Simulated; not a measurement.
## Run report: GaSb, single-point calculation

System: GaSb (54 atoms in the cell).
Method: DFT PBE, scalar-relativistic, plane waves, PAW, no spin polarisation.

The structure derives from an entry of the Crystallography Open Database.

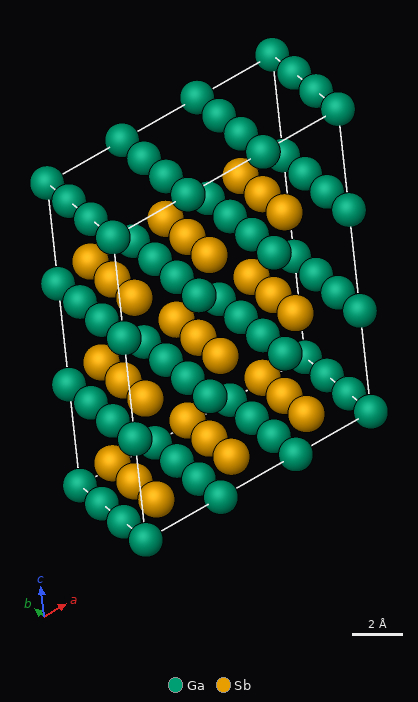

**Figure 1.** The structure as given in the input (spheres-only view of the cell of the calculation, seen slightly off an axis). An atom can appear more than once, as a periodic image.

## Input
```yaml
crystal:
  lattice:
    - [0.0, 9.177, 9.177]
    - [9.177, 0.0, 9.177]
    - [9.177, 9.177, 0.0]
  atoms:
    - { symbol: Ga, position: [0.0, 0.0, 0.0] }
    - { symbol: Ga, position: [0.0, 0.0, 0.333333] }
    - { symbol: Ga, position: [0.0, 0.0, 0.666667] }
    - { symbol: Ga, position: [0.0, 0.333333, 0.0] }
    - { symbol: Ga, position: [0.0, 0.333333, 0.333333] }
    - { symbol: Ga, position: [0.0, 0.333333, 0.666667] }
    - { symbol: Ga, position: [0.0, 0.666667, 0.0] }
    - { symbol: Ga, position: [0.0, 0.666667, 0.333333] }
    - { symbol: Ga, position: [0.0, 0.666667, 0.666667] }
    - { symbol: Ga, position: [0.333333, 0.0, 0.0] }
    - { symbol: Ga, position: [0.333333, 0.0, 0.333333] }
    - { symbol: Ga, position: [0.333333, 0.0, 0.666667] }
    - { symbol: Ga, position: [0.333333, 0.333333, 0.0] }
    - { symbol: Ga, position: [0.333333, 0.333333, 0.333333] }
    - { symbol: Ga, position: [0.333333, 0.333333, 0.666667] }
    - { symbol: Ga, position: [0.333333, 0.666667, 0.0] }
    - { symbol: Ga, position: [0.333333, 0.666667, 0.333333] }
    - { symbol: Ga, position: [0.333333, 0.666667, 0.666667] }
    - { symbol: Ga, position: [0.666667, 0.0, 0.0] }
    - { symbol: Ga, position: [0.666667, 0.0, 0.333333] }
    - { symbol: Ga, position: [0.666667, 0.0, 0.666667] }
    - { symbol: Ga, position: [0.666667, 0.333333, 0.0] }
    - { symbol: Ga, position: [0.666667, 0.333333, 0.333333] }
    - { symbol: Ga, position: [0.666667, 0.333333, 0.666667] }
    - { symbol: Ga, position: [0.666667, 0.666667, 0.0] }
    - { symbol: Ga, position: [0.666667, 0.666667, 0.333333] }
    - { symbol: Ga, position: [0.666667, 0.666667, 0.666667] }
    - { symbol: Sb, position: [0.083333, 0.083333, 0.083333] }
    - { symbol: Sb, position: [0.083333, 0.083333, 0.416667] }
    - { symbol: Sb, position: [0.083333, 0.083333, 0.75] }
    - { symbol: Sb, position: [0.083333, 0.416667, 0.083333] }
    - { symbol: Sb, position: [0.083333, 0.416667, 0.416667] }
    - { symbol: Sb, position: [0.083333, 0.416667, 0.75] }
    - { symbol: Sb, position: [0.083333, 0.75, 0.083333] }
    - { symbol: Sb, position: [0.083333, 0.75, 0.416667] }
    - { symbol: Sb, position: [0.083333, 0.75, 0.75] }
    - { symbol: Sb, position: [0.416667, 0.083333, 0.083333] }
    - { symbol: Sb, position: [0.416667, 0.083333, 0.416667] }
    - { symbol: Sb, position: [0.416667, 0.083333, 0.75] }
    - { symbol: Sb, position: [0.416667, 0.416667, 0.083333] }
    - { symbol: Sb, position: [0.416667, 0.416667, 0.416667] }
    - { symbol: Sb, position: [0.416667, 0.416667, 0.75] }
    - { symbol: Sb, position: [0.416667, 0.75, 0.083333] }
    - { symbol: Sb, position: [0.416667, 0.75, 0.416667] }
    - { symbol: Sb, position: [0.416667, 0.75, 0.75] }
    - { symbol: Sb, position: [0.75, 0.083333, 0.083333] }
    - { symbol: Sb, position: [0.75, 0.083333, 0.416667] }
    - { symbol: Sb, position: [0.75, 0.083333, 0.75] }
    - { symbol: Sb, position: [0.75, 0.416667, 0.083333] }
    - { symbol: Sb, position: [0.75, 0.416667, 0.416667] }
    - { symbol: Sb, position: [0.75, 0.416667, 0.75] }
    - { symbol: Sb, position: [0.75, 0.75, 0.083333] }
    - { symbol: Sb, position: [0.75, 0.75, 0.416667] }
    - { symbol: Sb, position: [0.75, 0.75, 0.75] }
basis:
  ecutwfc: 420
  fft_grid_basis: typed
kpoints:
  mp_grid: { grid: [1, 1, 1] }
hamiltonian:
  xc: pbe
  pseudopotentials: { kind: paw }
scf:
  occupations: { method: gaussian, width: 0.05 }
output:
  forces: true
  stress: false
  eigenvalues: true
  bader: false
  write_density: true
  volumetric_format: npy
```

Machine: 8 threads of Arm Neoverse V2, 24 GiB of memory available, shared host.

Run as:
```bash
dft run input.yaml --threads 8 --pin off --max-ram 16384MiB --backend cpu --events-out ev --progress --plain --runs-dir out
```

## The program's output
```
Warning: the atoms were moved onto the symmetric positions of the space group found under crystal.symmetry.tolerance 1.0e-5 (fractional; no operation is sought that the atoms, as they stand in a round, miss by more than twice it, and no atom is moved by as much as it), and the run uses the moved positions. Before a round's move an operation carried an atom to 2.12e-5 Å from where it should land, the largest such distance. Atom 13 (counting from 0) moved farthest, by 1.06e-5 Å; the longest move in fractions of the cell, of whichever atom, is 0.05 of the tolerance, in 1 round. To run the atoms as typed, lower crystal.symmetry.tolerance until the operations that they miss are no longer found, or set crystal.symmetry.detect: false (a key that needs symmetry detection or time reversal refuses this as the deck is read). The positions used, in the order of the run's atom list: position: [0.0, 0.0, 0.0]; position: [0.0, 0.0, 0.33333333333333337]; position: [0.0, 0.0, 0.6666666666666666]; position: [0.0, 0.33333333333333337, 0.0]; position: [0.0, 0.33333333333333337, 0.33333333333333337]; position: [0.0, 0.33333333333333337, 0.6666666666666666]; position: [0.0, 0.6666666666666666, 0.0]; position: [0.0, 0.6666666666666666, 0.33333333333333337]; position: [0.0, 0.6666666666666666, 0.6666666666666666]; position: [0.33333333333333337, 0.0, 0.0]; position: [0.33333333333333337, 0.0, 0.33333333333333337]; position: [0.33333333333333337, 0.0, 0.6666666666666666]; position: [0.33333333333333337, 0.33333333333333337, 0.0]; position: [0.33333333333333337, 0.33333333333333337, 0.33333333333333337]; position: [0.33333333333333337, 0.33333333333333337, 0.6666666666666666]; position: [0.33333333333333337, 0.6666666666666666, 0.0]; position: [0.33333333333333337, 0.6666666666666666, 0.33333333333333337]; position: [0.33333333333333337, 0.6666666666666666, 0.6666666666666666]; position: [0.6666666666666666, 0.0, 0.0]; position: [0.6666666666666666, 0.0, 0.33333333333333337]; position: [0.6666666666666666, 0.0, 0.6666666666666666]; position: [0.6666666666666666, 0.33333333333333337, 0.0]; position: [0.6666666666666666, 0.33333333333333337, 0.33333333333333337]; position: [0.6666666666666666, 0.33333333333333337, 0.6666666666666666]; position: [0.6666666666666666, 0.6666666666666666, 0.0]; position: [0.6666666666666666, 0.6666666666666666, 0.33333333333333337]; position: [0.6666666666666666, 0.6666666666666666, 0.6666666666666666]; position: [0.08333333333333334, 0.08333333333333334, 0.08333333333333334]; position: [0.08333333333333334, 0.08333333333333334, 0.4166666666666667]; position: [0.08333333333333334, 0.08333333333333334, 0.75]; position: [0.08333333333333334, 0.4166666666666667, 0.08333333333333334]; position: [0.08333333333333334, 0.4166666666666667, 0.4166666666666667]; position: [0.08333333333333334, 0.4166666666666667, 0.75]; position: [0.08333333333333334, 0.75, 0.08333333333333334]; position: [0.08333333333333334, 0.75, 0.4166666666666667]; position: [0.08333333333333334, 0.75, 0.75]; position: [0.4166666666666667, 0.08333333333333334, 0.08333333333333334]; position: [0.4166666666666667, 0.08333333333333334, 0.4166666666666667]; position: [0.4166666666666667, 0.08333333333333334, 0.75]; position: [0.4166666666666667, 0.4166666666666667, 0.08333333333333334]; position: [0.4166666666666667, 0.4166666666666667, 0.4166666666666667]; position: [0.4166666666666667, 0.4166666666666667, 0.75]; position: [0.4166666666666667, 0.75, 0.08333333333333334]; position: [0.4166666666666667, 0.75, 0.4166666666666667]; position: [0.4166666666666667, 0.75, 0.75]; position: [0.75, 0.08333333333333334, 0.08333333333333334]; position: [0.75, 0.08333333333333334, 0.4166666666666667]; position: [0.75, 0.08333333333333334, 0.75]; position: [0.75, 0.4166666666666667, 0.08333333333333334]; position: [0.75, 0.4166666666666667, 0.4166666666666667]; position: [0.75, 0.4166666666666667, 0.75]; position: [0.75, 0.75, 0.08333333333333334]; position: [0.75, 0.75, 0.4166666666666667]; position: [0.75, 0.75, 0.75];
Engine: dft, aarch64-unknown-linux-gnu
Pseudopotentials: kind: paw
Pseudopotential: Ga, paw, valence charge 13, recommended cutoff 420 eV (normal), Ga.paw
Pseudopotential: Sb, paw, valence charge 15, recommended cutoff 420 eV (normal), Sb.paw
Functional definition: PBE
  parameter kappa = 0.804
  parameter beta = 0.06672455060314922
  exchange = pbe_x(kappa = kappa, mu = beta*pi^2/3)
  correlation = pbe_c(beta = beta)
Crystal: 54 atoms, lattice volume = 1545.725 Å³
Basis set: ecut = 420 eV, 30395 PW (Γ), exchange–correlation on 180×180×180 points (8 copies of the dense FFT grid, shifted against one another)
Bands: 454, of which v1, the nominal top of the filled ones, is band 378 counted from 1 (377 counted from 0)
Symmetry: 648 space group operations
Space group: F-43m (ITA 216), of the structure as read, at distance tolerance 1.2e-4 Å
k-points: 1
Non-local potential: Ga, projectors of the file, l = 0: 2, l = 1: 2, l = 2: 3, l = 3: 1
Non-local potential: Sb, projectors of the file, l = 0: 2, l = 1: 2, l = 2: 2, l = 3: 2
PAW form: soft (Blöchl's): semilocal exchange-correlation on the pseudo side does not see the compensation charge
PAW one-centre angular grid: Ga, 590 points (default); XC on 64 Gauss nodes
PAW one-centre angular grid: Sb, 590 points (default); XC on 64 Gauss nodes
Initial density: superposition of atomic densities (neutral atoms: chi_scale 0, normalization atom), corrected by the library's trained network
Initial wavefunctions: pseudopotential atomic-orbital guess
Functional: x = pbe(κ = 0.804, μ = 0.2195149727645171), c = pbe(β = 0.06672455060314922)
SCF iter   1: F=—  HF=-277214.978598 eV  |F-HF|=—  |Δ(HF+E_count)|=         —  Δρ=3.70e-3  dr2=2.52e-1  ethr=1.77e-3  ⟨swp⟩=6.0  Hψ=1618  notcnv=0  defer=21
preconditioner: auto → LDOS  [insulator: Δε(μ)=0.560 eV  Ē_g=13.732 eV  σ=0.050 eV  W_gap=0.53  n_scr=338 (ndim 8)  ℏωp=20.8 eV  f_vac=0.091  D(μ)=66.70/eV (n_scr^D=536)  ε∞_Penn≈3.3  β→1.0]
SCF iter   2: F=—  HF=-277214.922473 eV  |F-HF|=—  |Δ(HF+E_count)|=   5.61e-2  Δρ=1.59e-3  dr2=3.85e-2  ethr=3.33e-5  ⟨swp⟩=2.0  Hψ=910  notcnv=0  defer=67
SCF iter   3: F=—  HF=-277214.931096 eV  |F-HF|=—  |Δ(HF+E_count)|=   8.62e-3  Δρ=1.25e-3  dr2=1.72e-2  ethr=5.10e-6  ⟨swp⟩=2.0  Hψ=766  notcnv=0  defer=67
SCF iter   4: F=—  HF=-277214.916731 eV  |F-HF|=—  |Δ(HF+E_count)|=   1.44e-2  Δρ=3.87e-4  dr2=3.55e-3  ethr=2.27e-6  ⟨swp⟩=3.0  Hψ=766  notcnv=0  defer=59
automatic band count: iteration 4 solves 446 bands in place of 454: the levels show a gap, and the empty bands left out lie too high to hold charge; the band table lists the bands solved (type scf.n_extra_bands for more)
SCF iter   5: F=—  HF=-277214.915868 eV  |F-HF|=—  |Δ(HF+E_count)|=   8.63e-4  Δρ=1.54e-4  dr2=3.38e-4  ethr=4.70e-7  ⟨swp⟩=2.0  Hψ=631  notcnv=0  defer=51
automatic band count: iteration 5 solves 438 bands in place of 446: the levels show a gap, and the empty bands left out lie too high to hold charge; the band table lists the bands solved (type scf.n_extra_bands for more)
SCF iter   6: F=—  HF=-277214.915681 eV  |F-HF|=—  |Δ(HF+E_count)|=   1.87e-4  Δρ=4.18e-5  dr2=4.80e-5  ethr=4.48e-8  ⟨swp⟩=2.0  Hψ=766  notcnv=0  defer=51
SCF iter   7: F=—  HF=-277214.916380 eV  |F-HF|=—  |Δ(HF+E_count)|=   6.99e-4  Δρ=5.49e-6  dr2=4.29e-7  ethr=6.35e-9  ⟨swp⟩=2.0  Hψ=631  notcnv=0  defer=51
SCF iter   8: F=-277214.916381 eV  HF=-277214.916381 eV  |F-HF|=1.16e-9  |Δ(HF+E_count)|=   6.93e-7  Δρ=9.63e-7  dr2=1.48e-8  ethr=1.32e-11  ⟨swp⟩=10.0  Hψ=1830  notcnv=0
SCF 1 converged in 8 iterations: F = -277214.916381 eV  dr2 = 1.48e-8
  greatest PAW one-centre occupation: 0.995 electrons in one spin orbital (limit 2), on the Sb atom at site 53 (counted from 0), in its partial waves of l = 2
```

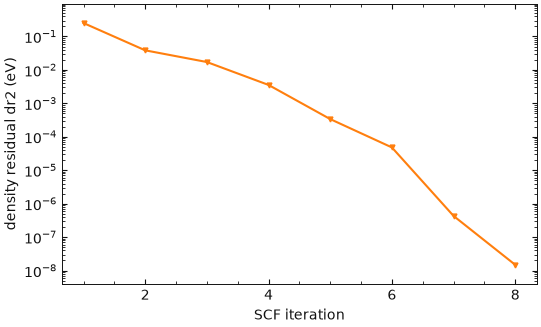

**Figure 2.** Convergence of the self-consistent field: density residual dr2 against the SCF iteration. The residual falls at every step.

```
SCF converged after 8 iterations
Free energy (F): -277214.916381 eV
Harris-Foulkes:  -277214.916381 eV  (|F-HF|=1.16e-9)
Internal energy: -277214.831265 eV  (E = F + TS)
E sigma→0 (E₀):  -277214.873823 eV
Entropy (-TS):   -0.085116 eV (-1.576 meV/atom)
Fermi energy:    7.832210 eV
--- Per-component energies (eV) ---
  E_band       = -6947.847009
  E_kinetic    = 8762.394802
  E_local      = -105792.946870  (includes V_loc(G=0)·N_el)
  E_nonlocal   = 21280.622706
  E_hartree    = 48756.237827
  E_xc         = -5600.323060
  E_vxc        = -4162.400760  (∫ρ·V_xc dr)
  E_paw        = -177284.997340  (= ΣΔE_a)
  E_vpaw       = -24548.011018  (= ΣTr[D̂ρ^β])
  E_aug_tail   = -0.002603  (compensation charges beyond the density's cutoff)
  E_ewald      = -67335.816726
  E_smearing   = -0.085116  (= −TS)
  E_closure    = -0.000000  (closes the sum)
  Σ components = -277214.916381   (vs F -277214.916381, Δ=0.00e0)
--- Forces (eV/Å), atoms counted from 1 ---
  atom   1  Ga    -0.00000000    -0.00000000    -0.00000000
  atom   2  Ga    -0.00000000    -0.00000000    -0.00000000
  atom   3  Ga    -0.00000000    -0.00000000    -0.00000000
  atom   4  Ga    -0.00000000    -0.00000000    -0.00000000
  atom   5  Ga    -0.00000000    -0.00000000    -0.00000000
  atom   6  Ga    -0.00000000    -0.00000000    -0.00000000
  atom   7  Ga    -0.00000000    -0.00000000    -0.00000000
  atom   8  Ga    -0.00000000    -0.00000000    -0.00000000
  atom   9  Ga    -0.00000000    -0.00000000    -0.00000000
  atom  10  Ga    -0.00000000    -0.00000000    -0.00000000
  atom  11  Ga    -0.00000000    -0.00000000    -0.00000000
  atom  12  Ga    -0.00000000    -0.00000000    -0.00000000
  atom  13  Ga    -0.00000000    -0.00000000    -0.00000000
  atom  14  Ga    -0.00000000    -0.00000000    -0.00000000
  atom  15  Ga    -0.00000000    -0.00000000     0.00000000
  atom  16  Ga    -0.00000000     0.00000000     0.00000000
  atom  17  Ga    -0.00000000     0.00000000     0.00000000
  atom  18  Ga    -0.00000000    -0.00000000     0.00000000
  atom  19  Ga    -0.00000000     0.00000000    -0.00000000
  atom  20  Ga    -0.00000000     0.00000000    -0.00000000
  atom  21  Ga    -0.00000000     0.00000000    -0.00000000
  atom  22  Ga    -0.00000000     0.00000000    -0.00000000
  atom  23  Ga    -0.00000000     0.00000000    -0.00000000
  atom  24  Ga    -0.00000000     0.00000000    -0.00000000
  atom  25  Ga    -0.00000000     0.00000000    -0.00000000
  atom  26  Ga    -0.00000000     0.00000000    -0.00000000
  atom  27  Ga    -0.00000000     0.00000000    -0.00000000
  atom  28  Sb    -0.00000000     0.00000000    -0.00000000
  atom  29  Sb    -0.00000000     0.00000000    -0.00000000
  atom  30  Sb    -0.00000000     0.00000000    -0.00000000
  atom  31  Sb    -0.00000000    -0.00000000    -0.00000000
  atom  32  Sb    -0.00000000     0.00000000    -0.00000000
  atom  33  Sb    -0.00000000     0.00000000    -0.00000000
  atom  34  Sb    -0.00000000     0.00000000    -0.00000000
  atom  35  Sb    -0.00000000     0.00000000    -0.00000000
  atom  36  Sb    -0.00000000     0.00000000    -0.00000000
  atom  37  Sb     0.00000000     0.00000000    -0.00000000
  atom  38  Sb    -0.00000000     0.00000000    -0.00000000
  atom  39  Sb    -0.00000000     0.00000000    -0.00000000
  atom  40  Sb    -0.00000000     0.00000000    -0.00000000
  atom  41  Sb    -0.00000000     0.00000000    -0.00000000
  atom  42  Sb    -0.00000000    -0.00000000    -0.00000000
  atom  43  Sb     0.00000000     0.00000000    -0.00000000
  atom  44  Sb     0.00000000     0.00000000    -0.00000000
  atom  45  Sb     0.00000000     0.00000000    -0.00000000
  atom  46  Sb    -0.00000000     0.00000000    -0.00000000
  atom  47  Sb     0.00000000     0.00000000    -0.00000000
  atom  48  Sb    -0.00000000     0.00000000    -0.00000000
  atom  49  Sb     0.00000000     0.00000000    -0.00000000
  atom  50  Sb    -0.00000000     0.00000000    -0.00000000
  atom  51  Sb     0.00000000     0.00000000    -0.00000000
  atom  52  Sb    -0.00000000     0.00000000    -0.00000000
  atom  53  Sb    -0.00000000     0.00000000    -0.00000000
  atom  54  Sb    -0.00000000     0.00000000    -0.00000000
  max |Σ_I F_I| component: 1.13e-22 eV/Å
--- Band table (eV) ---
  k-point 0: bands = ["-20.8498", "-20.8498", "-20.8498", "-20.8498", "-20.8498", "-20.8498", "-20.8475", "-20.8475", "-20.8475", "-20.8472", ... 228 levels left out ..., "-7.2098", "-7.2098", "-7.2098", "-7.2098", "-7.2098", "-7.2098", "-7.2098", "-7.2098", "-7.2097", "-7.2097", "-7.2097", "-7.2097", "-7.2097", "-7.2097", "-7.2097", "-7.2097", "-7.2097", "-7.2097", "-7.2097", "-7.2097", "-7.2097", "-7.2097", "-7.2097", "-7.2097", "-7.2093", "-7.2093", "-7.2072", "-7.2072", "-7.2072",
      "-7.2072", "-7.2072", "-7.2072", "-3.6782", "-2.6404", "-2.6404", "-2.6404", "-2.6404", "-2.6404", "-2.6404", "-2.6404", "-2.6404", "-2.2372", "-2.2372", "-2.2372", "-2.2372", "-2.2372", "-2.2372", "-1.4603", "-1.4603", "-1.4603", "-1.4603", "-1.4603", "-1.4603", "-1.4603", "-1.4603", "-1.4603", "-1.4603", "-1.4603", "-1.4603", "1.3647", "1.3647", "1.3647", "1.3647", "1.3647", "1.3647", "1.3647", "1.3647", "1.3647", "1.3647",
      "1.3647", "1.3647", "2.5066", "2.5066", "2.5066", "2.5066", "2.5066", "2.5066", "2.6132", "2.6132", "2.6132", "2.6132", "2.6132", "2.6132", "2.6132", "2.6132", "4.0773", "4.0773", "4.0773", "4.0773", "4.0773", "4.0773", "4.0773", "4.0773", "4.0773", "4.0773", "4.0773", "4.0773", "5.6260", "5.6260", "5.6260", "5.6260", "5.6260", "5.6260", "5.6260", "5.6260", "5.6260", "5.6260", "5.6260", "5.6260",
      "5.8740", "5.8740", "5.8740", "5.8740", "5.8740", "5.8740", "5.8740", "5.8740", "5.8740", "5.8740", "5.8740", "5.8740", "6.8466", "6.8466", "6.8466", "6.8466", "6.8466", "6.8466", "6.8466", "6.8466", "6.8466", "6.8466", "6.8466", "6.8466", "6.8466", "6.8466", "6.8466", "6.8466", "7.8010", "7.8010", "7.8010", "7.8264", "8.3791", "8.3791", "8.3791", "8.3791", "8.3791", "8.3791", "8.3791", "8.3791",
      "8.7510", "8.7510", "8.7510", "8.7510", "8.7510", "8.7510", "9.4137", "9.4137", "9.4137", "9.4137", "9.4137", "9.4137", "9.4137", "9.4137", "9.4137", "9.4137", "9.4137", "9.4137", "9.9020", "9.9020", "9.9020", "9.9020", "9.9020", "9.9020", "10.5375", "10.5375", "10.5375", "11.5364", "11.5364", "11.5364", "11.5364", "11.5364", "11.5364", "11.5364", "11.5364", "11.5364", "11.5364", "11.5364", "11.5364", "11.5364",
      "11.5364", "11.5364", "11.5364", "12.9432", "12.9432", "12.9432", "12.9432", "12.9432", "12.9432", "12.9432", "12.9432"]
```

## Key numbers

| quantity | value |
| --- | --- |
| outcome | converged |
| space group (tolerance 0.01 Å) | F-43m (216) |
| electrons treated | 756 |
| free energy | −277214.9164 eV |
| Fermi energy | 7.832 eV |
| gap on the k-point mesh | 0.03 eV by band count, under the smearing |
| largest force (length of the vector) | under 0.001 eV/Å |
| wall time | 8 s (CPU time 59 s) |
| peak memory | 2.3 GiB |

## Remarks

The program warns: the structure was made exactly symmetric. The k-point mesh is coarse for a cell of this size, so the results may not be converged.
